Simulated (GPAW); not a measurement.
## TaC: what the settings do to the optical spectrum

How far do the settings move the optical read-outs of TaC? The cell comes from an older database entry, whose edges can differ from later determinations, mostly by under a per cent.

Program: GPAW 26.7.0. Level of theory: DFT, PBE, plane-wave PAW (GPAW data sets), scalar-relativistic, RPA, optical limit. Results are calculated unless marked as measured.

The database entry behind the starting cell differs from later determinations by our own check (0.1 to 0.3 % short, probably kX units), so it need not match the best structure at ambient conditions.

## Step 1: The structure

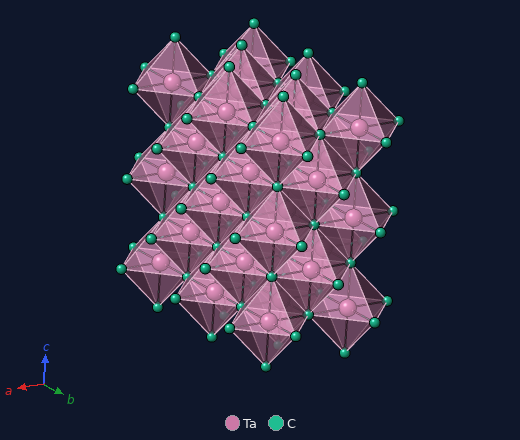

The starting structure, seen from a free direction (tantalum pink, carbon teal). 1×2×2 cells are drawn. This picture shows the conventional cell, with its axes. Some periodic images of atoms are drawn too.

Coordinates:

```cif
data_structure
_symmetry_space_group_name_H-M 'P 1'
_symmetry_Int_Tables_number 1
_cell_length_a 3.1438
_cell_length_b 3.1438
_cell_length_c 3.1438
_cell_angle_alpha 60.000
_cell_angle_beta 60.000
_cell_angle_gamma 60.000
_cell_volume 21.97
loop_
_atom_site_label
_atom_site_type_symbol
_atom_site_fract_x
_atom_site_fract_y
_atom_site_fract_z
_atom_site_occupancy
Ta1 Ta 0.00000 0.00000 0.00000 1
C2 C 0.50000 0.50000 0.50000 1
```

## Step 2: Ground state

The self-consistent density comes first; it also tells whether there is a gap, which decides the occupations and the need for a Drude term.

This step: DFT, PBE, plane-wave PAW (GPAW data sets), scalar-relativistic, ground state (GPAW 26.7.0).

gs.py reads:

```python
from ase import Atoms
from ase.dft.bandgap import bandgap
from gpaw import GPAW, PW, FermiDirac

atoms = Atoms(['Ta', 'C'],
              cell=[[0.000000000000, 2.223000000000, 2.223000000000],
                    [2.223000000000, 0.000000000000, 2.223000000000],
                    [2.223000000000, 2.223000000000, 0.000000000000]],
              scaled_positions=[[0.000000000000, 0.000000000000, 0.000000000000],
                                [0.500000000000, 0.500000000000, 0.500000000000]],
              pbc=[True, True, True])
atoms.calc = GPAW(mode=PW(500), xc='PBE', kpts={'size': (9, 9, 9), 'gamma': True},
                  occupations=FermiDirac(0.05), maxiter=150, txt='gs.txt')
print('energy (eV)', atoms.get_potential_energy())
print('Fermi level (eV)', atoms.calc.get_fermi_level())
print('valence electrons', atoms.calc.get_number_of_electrons())
print('gap (eV)', bandgap(atoms.calc, output=None)[0])
print('direct gap (eV)', bandgap(atoms.calc, direct=True, output=None)[0])
atoms.calc.write('gs.gpw')
```

Run with:

```
$ OMP_NUM_THREADS=1 python gs.py
```

Numbers of over 12 decimals in the logs are rounded to 6 here.

The log of the run:

```text
__  _  _
 | _ |_)|_||  |
 |__||  | ||/\| - 26.7.0

Versions:
  Python: 3.12.14
  ASE:    3.29.0
  Numpy:  2.5.5
  Scipy:  1.18.1
  Libxc:  7.0.0

Input parameters:
  mode=PW(ecut=500.0),
  kpts=MonkhorstPack(size=(9, 9, 9), gamma=True),
  maxiter=150,
  occupations=Occupations(name='fermi-dirac', width=0.05, fixmagmom=False),
  xc=XC(name='PBE')

Diagonalizing LCAO Hamiltonian
Converting LCAO to pw mode

[...]
| band index |      eig [eV] | occ [0-2] |
|          0 |       -54.383 |     2.000 |
|        ... |               |           |
|          3 |       -20.848 |     2.000 |
|          4 |        -0.561 |     2.000 |
[...]
|         13 |        20.913 |     0.000 |
|         14 |        38.184 |     0.000 |

No gap
No difference between direct/indirect transitions

--- standard output ---
energy (eV) -20.249762
Fermi level (eV) 14.198942
valence electrons 17.0
gap (eV) 0.0
direct gap (eV) 0.0
[key lines of the parts left out:]
Converged in 8 steps
Free energy:     -20.255160
dipole moment: (-15.961413, -15.961413, -15.961413)  # |e|*Ang
```

The job ended after 7.2 s (1 thread of Arm Neoverse V2, shared host; peak memory 0.14 GiB).

This step gave:

| Quantity | Value |
| --- | --- |
| energy | -20.25 eV |
| Fermi energy | 14.20 eV |
| electrons | 17 |

There are states at the Fermi level within the smearing, so the occupations stay smeared and the carriers get a Drude term.

## Step 3: Bands for the response

The response needs many more empty bands than the density does.

This step: DFT, PBE, plane-wave PAW (GPAW data sets), scalar-relativistic, bands at fixed density (GPAW 26.7.0).

nscf.py reads:

```python
from ase.dft.bandgap import bandgap
from gpaw import GPAW, FermiDirac

calc = GPAW('gs.gpw').fixed_density(kpts={'size': (24, 24, 24), 'gamma': True}, nbands=29, convergence={'bands': 23},
                                    occupations=FermiDirac(0.05), txt='nscf.txt')
print('gap (eV)', bandgap(calc, output=None)[0])
print('direct gap (eV)', bandgap(calc, direct=True, output=None)[0])
print('top band over the Fermi level (eV)', min(calc.get_eigenvalues(kpt=k)[22] for k in range(len(calc.get_ibz_k_points()))) - calc.get_fermi_level())
calc.write('full.gpw', mode='all')
```

Run with:

```
$ OMP_NUM_THREADS=1 python nscf.py
```

The log of the run:

```text
Diagonalizing LCAO Hamiltonian
Converting LCAO to pw mode
convergence criteria:
- Maximum integral of absolute [eigenst]ate change: 4e-08 eV^2 / valence electron
maximum number of iterations: 150

SCF iterations
|iter     |      energy | eigst |  dens |
|iter:   1||             | +2.79 |       |
|iter:   2||             | +0.65 |       |
|iter:   3||             | -1.33 |       |
|iter:   4||             | -3.20 |       |
|iter:   5||             | -5.13 |       |
|iter:   6||             | -6.88 |       |
|iter:   7||             | -8.00c|       |
SCF steps: 7
  __  _  _
 | _ |_)|_||  |
 |__||  | ||/\| - 26.7.0

Versions:
  Python: 3.12.14
  ASE:    3.29.0
  Numpy:  2.5.5
  Scipy:  1.18.1
  Libxc:  7.0.0

Input parameters:
  mode=PW(ecut=500.0),
  convergence={'bands': 23},
  gpts=array([18, 18, 18]),
  kpts=MonkhorstPack(size=(24, 24, 24), gamma=True),
  maxiter=150,
  nbands=29,
  occupations=Occupations(name='fermi-dirac', width=0.05, fixmagmom=False),
  parallel={},
  xc=XC(name='PBE')

--- standard output ---
gap (eV) 0.0
direct gap (eV) 0.0
top band over the Fermi level (eV) 28.691895
```

Wall time 97 s (1 thread); peak memory 0.31 GiB.

## Step 4: Dielectric function, RPA

Transitions between filled and empty bands, summed over the zone, give the optical response, so mesh, band count and broadening shape it.

The induced potential is part of this response.

This step: DFT, PBE, plane-wave PAW (GPAW data sets), scalar-relativistic, RPA, optical limit (GPAW 26.7.0).

df.py reads:

```python
from gpaw.response.df import DielectricFunction

df = DielectricFunction('full.gpw', frequencies={'type': 'nonlinear', 'domega0': 0.03, 'omega2': 8},
                        ecut=50,
                        eta=0.1,
                        nbands=23,
                        rate=0.05,
                        txt='df.txt')
for direction in ['x']:
    df.get_dielectric_function(xc='RPA', direction=direction, filename=f'df_{direction}.csv')
```

Run with:

```
$ OMP_NUM_THREADS=1 python df.py
```

The log of the run:

```text
Using integrator: PointIntegrator
NonLinearFrequencyDescriptor(from 0.000 to 102.839 eV, 543 points)
Nonperiodic BCs:  [False False False]
Using integrator: PointIntegrator
NonLinearFrequencyDescriptor(from 0.000 to 102.839 eV, 543 points)
Nonperiodic BCs:  [False False False]
Using integrator: PointIntegrator

Calculating chi0 body with:
    Ground state adapter containing:
    Number of spins: 1
    Number of kpoints: 13824
    Number of irreducible kpoints: 413
    Number of completely occupied states: 8
    Number of partially occupied states: 11

[...]
Integral kind: spectral function wings

Calculating drude chi0 with:
    Number of frequency points:543
    Plasma frequency decay rate: 0.05 eV

    Ground state adapter containing:
    Number of spins: 1
    Number of kpoints: 13824
    Number of irreducible kpoints: 413
    Number of completely occupied states: 8
    Number of partially occupied states: 11

Symmetries of q_c:
    Direct symmetries (Uq -> q): 48
    Indirect symmetries (TUq -> q): 0
In total 48 allowed symmetries.

413 groups of equivalent kpoints. 97.012442% reduction.

Integral kind: intraband
Plasma frequency:
[[7.86-0.j 0.  +0.j 0.  +0.j]
 [0.  +0.j 7.86-0.j 0.  +0.j]
 [0.  +0.j 0.  +0.j 7.86-0.j]]
```

It took 26 s on 1 thread; peak memory 0.25 GiB.

Numbers from this step:

| Quantity | Value |
| --- | --- |
| main peak of the optical conductivity above 1 eV, first axis | 8.810 eV |

The Im ε, E ∥ x has structure finer than the step of the table below, so its rows give means over 0.5 eV, whole bins alone (the curve runs from 0.305 to 15.0 eV). Peaks (eV: height): 4.84: 15.0, 8.83: 10.00, 11.71: 5.63.

Im ε, E ∥ x against photon energy; means over each step:

| photon energy (eV) | Im ε, E ∥ x |
| --- | --- |
| 1.0 | 15.7 |
| 1.5 | 9.21 |
| 2.0 | 7.70 |
| 2.5 | 5.55 |
| 3.0 | 5.50 |
| 3.5 | 6.42 |
| 4.0 | 8.36 |
| 4.5 | 13.4 |
| 5.0 | 13.3 |
| 5.5 | 10.9 |
| 6.0 | 8.96 |
| 6.5 | 8.35 |
| 7.0 | 8.74 |
| 7.5 | 7.17 |
| 8.0 | 6.14 |
| 8.5 | 7.34 |
| 9.0 | 7.70 |
| 9.5 | 4.51 |
| 10.0 | 5.23 |
| 10.5 | 4.77 |
| 11.0 | 3.98 |
| 11.5 | 4.87 |
| 12.0 | 4.92 |
| 12.5 | 3.93 |
| 13.0 | 2.85 |
| 13.5 | 2.36 |
| 14.0 | 1.84 |
| 14.5 | 1.77 |

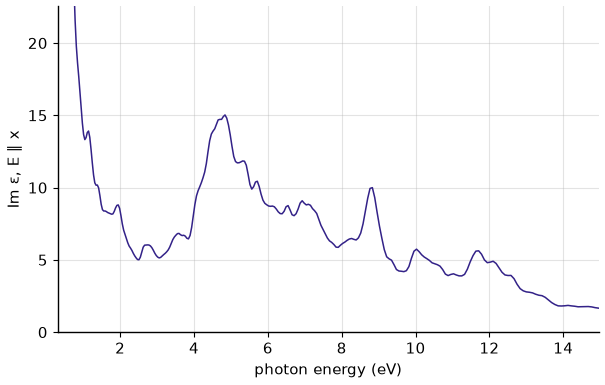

Im ε, E ∥ x against photon energy.

## Step 5: Local-field cutoff, 15 eV

The size of the dielectric matrix is changed.

Edit df.py of step 4 so:

```diff
@@ -3,3 +3,3 @@
 df = DielectricFunction('full.gpw', frequencies={'type': 'nonlinear', 'domega0': 0.03, 'omega2': 8},
-                        ecut=50,
+                        ecut=15,
                         eta=0.1,
```

Run with:

```
$ OMP_NUM_THREADS=1 python df.py
```

The log of the run:

```text
Using integrator: PointIntegrator
NonLinearFrequencyDescriptor(from 0.000 to 102.839 eV, 543 points)
Nonperiodic BCs:  [False False False]
Using integrator: PointIntegrator
NonLinearFrequencyDescriptor(from 0.000 to 102.839 eV, 543 points)
Nonperiodic BCs:  [False False False]
Using integrator: PointIntegrator

Calculating chi0 body with:
    Ground state adapter containing:
    Number of spins: 1
    Number of kpoints: 13824
    Number of irreducible kpoints: 413
    Number of completely occupied states: 8
    Number of partially occupied states: 11

[...]
Integral kind: spectral function wings

Calculating drude chi0 with:
    Number of frequency points:543
    Plasma frequency decay rate: 0.05 eV

    Ground state adapter containing:
    Number of spins: 1
    Number of kpoints: 13824
    Number of irreducible kpoints: 413
    Number of completely occupied states: 8
    Number of partially occupied states: 11

Symmetries of q_c:
    Direct symmetries (Uq -> q): 48
    Indirect symmetries (TUq -> q): 0
In total 48 allowed symmetries.

413 groups of equivalent kpoints. 97.012442% reduction.

Integral kind: intraband
Plasma frequency:
[[7.86-0.j 0.  +0.j 0.  +0.j]
 [0.  +0.j 7.86-0.j 0.  +0.j]
 [0.  +0.j 0.  +0.j 7.86-0.j]]
```

It took 25 s on 1 thread; peak memory 0.24 GiB.

Read-outs, printed or worked out from the files:

| Item | Value |
| --- | --- |
| main peak of the optical conductivity above 1 eV, first axis | 8.805 eV |

The local-field cutoff is low, so local fields may not be converged.

The Im ε has structure finer than the step of the table below, so its rows give means over 0.5 eV, whole bins alone (the curve runs from 0.305 to 15.0 eV). Peaks (eV: height): base run 4.84: 15.0, 8.83: 10.00, 11.71: 5.63; local-field cutoff, 15 eV 4.84: 14.9, 8.83: 9.78, 11.71: 5.54.

The runs together. The Im ε by photon energy; means over each step:

| photon energy (eV) | base run | local-field cutoff, 15 eV |
| --- | --- | --- |
| 1.0 | 15.7 | 15.7 |
| 1.5 | 9.21 | 9.20 |
| 2.0 | 7.70 | 7.68 |
| 2.5 | 5.55 | 5.54 |
| 3.0 | 5.50 | 5.51 |
| 3.5 | 6.42 | 6.47 |
| 4.0 | 8.36 | 8.48 |
| 4.5 | 13.4 | 13.5 |
| 5.0 | 13.3 | 13.2 |
| 5.5 | 10.9 | 10.7 |
| 6.0 | 8.96 | 8.88 |
| 6.5 | 8.35 | 8.31 |
| 7.0 | 8.74 | 8.70 |
| 7.5 | 7.17 | 7.18 |
| 8.0 | 6.14 | 6.14 |
| 8.5 | 7.34 | 7.27 |
| 9.0 | 7.70 | 7.48 |
| 9.5 | 4.51 | 4.36 |
| 10.0 | 5.23 | 5.05 |
| 10.5 | 4.77 | 4.57 |
| 11.0 | 3.98 | 3.82 |
| 11.5 | 4.87 | 4.76 |
| 12.0 | 4.92 | 4.97 |
| 12.5 | 3.93 | 4.08 |
| 13.0 | 2.85 | 3.03 |
| 13.5 | 2.36 | 2.55 |
| 14.0 | 1.84 | 2.07 |
| 14.5 | 1.77 | 2.05 |

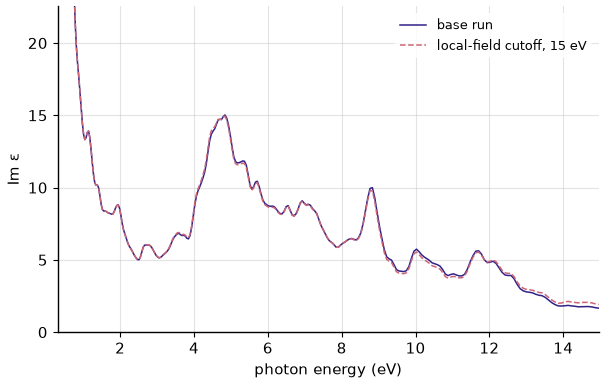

Im ε, plotted against photon energy.

The conductivity's main peak above 1 eV stays at 8.81 eV, at about the same cost with the bands' step included (this step alone took 25 s, against 26 s).

## Step 6: Fewer bands

Transitions reach only as high as the empty bands summed, and the bands left out also lower the static response.

Edit df.py of step 5 so:

```diff
@@ -3,5 +3,5 @@
 df = DielectricFunction('full.gpw', frequencies={'type': 'nonlinear', 'domega0': 0.03, 'omega2': 8},
-                        ecut=15,
+                        ecut=50,
                         eta=0.1,
-                        nbands=23,
+                        nbands=13,
                         rate=0.05,
```

Run with:

```
$ OMP_NUM_THREADS=1 python df.py
```

The log of the run:

```text
Using integrator: PointIntegrator
NonLinearFrequencyDescriptor(from 0.000 to 78.754 eV, 518 points)
Nonperiodic BCs:  [False False False]
Using integrator: PointIntegrator
NonLinearFrequencyDescriptor(from 0.000 to 78.754 eV, 518 points)
Nonperiodic BCs:  [False False False]
Using integrator: PointIntegrator

Calculating chi0 body with:
    Ground state adapter containing:
    Number of spins: 1
    Number of kpoints: 13824
    Number of irreducible kpoints: 413
    Number of completely occupied states: 8
    Number of partially occupied states: 11

[...]
Integral kind: spectral function wings

Calculating drude chi0 with:
    Number of frequency points:518
    Plasma frequency decay rate: 0.05 eV

    Ground state adapter containing:
    Number of spins: 1
    Number of kpoints: 13824
    Number of irreducible kpoints: 413
    Number of completely occupied states: 8
    Number of partially occupied states: 11

Symmetries of q_c:
    Direct symmetries (Uq -> q): 48
    Indirect symmetries (TUq -> q): 0
In total 48 allowed symmetries.

413 groups of equivalent kpoints. 97.012442% reduction.

Integral kind: intraband
Plasma frequency:
[[7.86-0.j 0.  +0.j 0.  +0.j]
 [0.  +0.j 7.86-0.j 0.  +0.j]
 [0.  +0.j 0.  +0.j 7.86-0.j]]
```

Elapsed: 15 s, on 1 thread; peak memory 0.25 GiB.

This step gave:

- main peak of the optical conductivity above 1 eV, first axis: 8.808 eV

The runs together. Im ε against photon energy; read off at these points:

| photon energy (eV) | base run | fewer bands |
| --- | --- | --- |
| 1.0 | 13.9 | 13.9 |
| 2.0 | 8.36 | 8.35 |
| 3.0 | 5.24 | 5.24 |
| 4.0 | 8.40 | 8.39 |
| 4.8 | 14.9 | 15.0 |
| 5.0 | 13.3 | 13.4 |
| 6.0 | 8.76 | 8.79 |
| 7.0 | 8.89 | 8.81 |
| 8.0 | 6.08 | 5.97 |
| 8.8 | 9.97 | 9.79 |
| 9.0 | 7.68 | 7.52 |
| 10.0 | 5.69 | 4.73 |
| 11.0 | 4.02 | 3.31 |
| 11.7 | 5.63 | 4.99 |
| 12.0 | 4.83 | 4.37 |
| 13.0 | 2.79 | - |
| 14.0 | 1.82 | - |

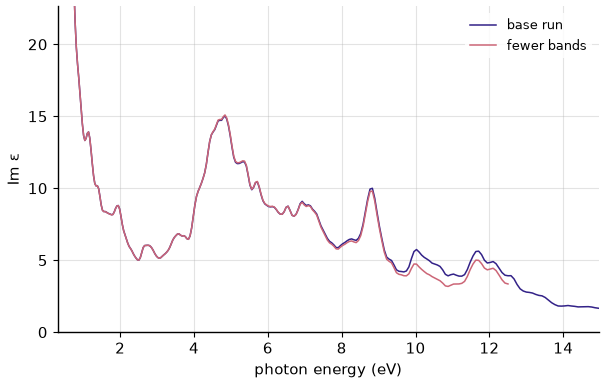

Im ε against photon energy.

The conductivity's main peak above 1 eV stays at 8.81 eV, at about the same cost with the bands' step included (this step alone took 15 s, against 26 s).

## Step 7: A changed input

In this try the input is made faulty on purpose, to show what that does.

Edit df.py of step 6 so:

```diff
@@ -3,5 +3,5 @@
 df = DielectricFunction('full.gpw', frequencies={'type': 'nonlinear', 'domega0': 0.03, 'omega2': 8},
-                        ecut=50,
+                        ecut=1,
                         eta=0.1,
-                        nbands=13,
+                        nbands=23,
                         rate=0.05,
```

Run with:

```
$ OMP_NUM_THREADS=1 python df.py
```

The log of the run:

```text
Using integrator: PointIntegrator
NonLinearFrequencyDescriptor(from 0.000 to 102.839 eV, 543 points)
Nonperiodic BCs:  [False False False]
Using integrator: PointIntegrator
NonLinearFrequencyDescriptor(from 0.000 to 102.839 eV, 543 points)
Nonperiodic BCs:  [False False False]
Using integrator: PointIntegrator

Calculating chi0 body with:
    Ground state adapter containing:
    Number of spins: 1
    Number of kpoints: 13824
    Number of irreducible kpoints: 413
    Number of completely occupied states: 8
    Number of partially occupied states: 11

    Linear response parametrization:
    q_c: [0.0, 0.0, 0.0]
    Number of frequency points: 543
    Planewave cutoff: 1.0
    Number of bands: 23
    Number of planewaves: 1
    Broadening (eta): 0.1

Integrating chi0 body.

Symmetries of q_c:
    Direct symmetries (Uq -> q): 48
    Indirect symmetries (TUq -> q): 0
In total 48 allowed symmetries.

413 groups of equivalent kpoints. 97.012442% reduction.

Integral kind: spectral function

Calculating chi0 optical extensions with:
    Ground state adapter containing:
    Number of spins: 1
    Number of kpoints: 13824
    Number of irreducible kpoints: 413
    Number of completely occupied states: 8
    Number of partially occupied states: 11

    Linear response parametrization:
    Number of frequency points: 543
    Planewave cutoff: 1.0
    Number of bands: 23
    Number of planewaves: 1
    Broadening (eta): 0.1
Integrating chi0 head and wings.

Symmetries of q_c:
    Direct symmetries (Uq -> q): 48
    Indirect symmetries (TUq -> q): 0
In total 48 allowed symmetries.

413 groups of equivalent kpoints. 97.012442% reduction.

Integral kind: spectral function wings

Calculating drude chi0 with:
    Number of frequency points:543
    Plasma frequency decay rate: 0.05 eV

    Ground state adapter containing:
    Number of spins: 1
    Number of kpoints: 13824
    Number of irreducible kpoints: 413
    Number of completely occupied states: 8
    Number of partially occupied states: 11

Symmetries of q_c:
    Direct symmetries (Uq -> q): 48
    Indirect symmetries (TUq -> q): 0
In total 48 allowed symmetries.

413 groups of equivalent kpoints. 97.012442% reduction.

Integral kind: intraband
Plasma frequency:
[[7.86-0.j 0.  +0.j 0.  +0.j]
 [0.  +0.j 7.86-0.j 0.  +0.j]
 [0.  +0.j 0.  +0.j 7.86-0.j]]
```

The job ended after 26 s (1 thread; peak memory 0.24 GiB).

The run finished. A setting was moved off its sound value on purpose, so it serves as a test and not as the result.

The fault put into the input: a local-field cutoff so low that hardly any G vector is left.

The base run's input doesn't have this fault.

The conductivity's main peak above 1 eV stays at 8.81 eV, at about the same cost with the bands' step included (this step alone took 26 s, against 26 s).

The Im ε has structure finer than the step of the table below, so its rows give means over 0.5 eV, whole bins alone (the curve runs from 0.305 to 15.0 eV). Peaks (eV: height): sound run 4.84: 15.0, 8.83: 10.00, 11.71: 5.63; this run 4.84: 14.9, 8.83: 9.78, 11.71: 5.54.

The runs together. Im ε against photon energy; means over each step:

| photon energy (eV) | sound run | this run |
| --- | --- | --- |
| 1.0 | 15.7 | 15.7 |
| 1.5 | 9.21 | 9.20 |
| 2.0 | 7.70 | 7.68 |
| 2.5 | 5.55 | 5.54 |
| 3.0 | 5.50 | 5.51 |
| 3.5 | 6.42 | 6.47 |
| 4.0 | 8.36 | 8.48 |
| 4.5 | 13.4 | 13.5 |
| 5.0 | 13.3 | 13.2 |
| 5.5 | 10.9 | 10.7 |
| 6.0 | 8.96 | 8.88 |
| 6.5 | 8.35 | 8.31 |
| 7.0 | 8.74 | 8.70 |
| 7.5 | 7.17 | 7.18 |
| 8.0 | 6.14 | 6.14 |
| 8.5 | 7.34 | 7.27 |
| 9.0 | 7.70 | 7.48 |
| 9.5 | 4.51 | 4.36 |
| 10.0 | 5.23 | 5.05 |
| 10.5 | 4.77 | 4.57 |
| 11.0 | 3.98 | 3.82 |
| 11.5 | 4.87 | 4.76 |
| 12.0 | 4.92 | 4.97 |
| 12.5 | 3.93 | 4.08 |
| 13.0 | 2.85 | 3.03 |
| 13.5 | 2.36 | 2.55 |
| 14.0 | 1.84 | 2.07 |
| 14.5 | 1.77 | 2.05 |

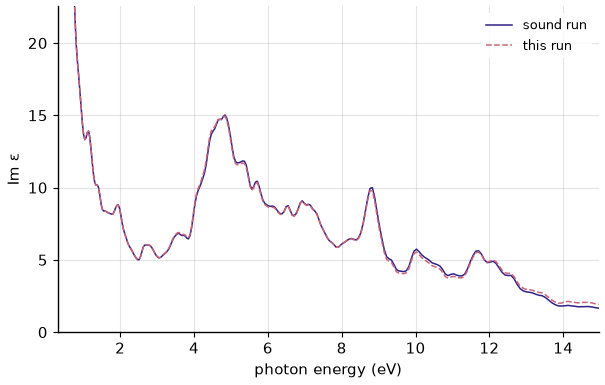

Im ε against photon energy.

(Continued in part 2 of 2.)

[Machine, clock and banner lines and Python warnings are left out of the logs.]

[Logs are printed without paths, hosts, clocks, repeated set-up lines and the standing remarks that a program may print on its own settings, such as how far it seeks lower states.]

[Hosts, paths, dates, database ids (printed as entryN), source tags and the programs' standing remarks are cut or masked in the printed files.]
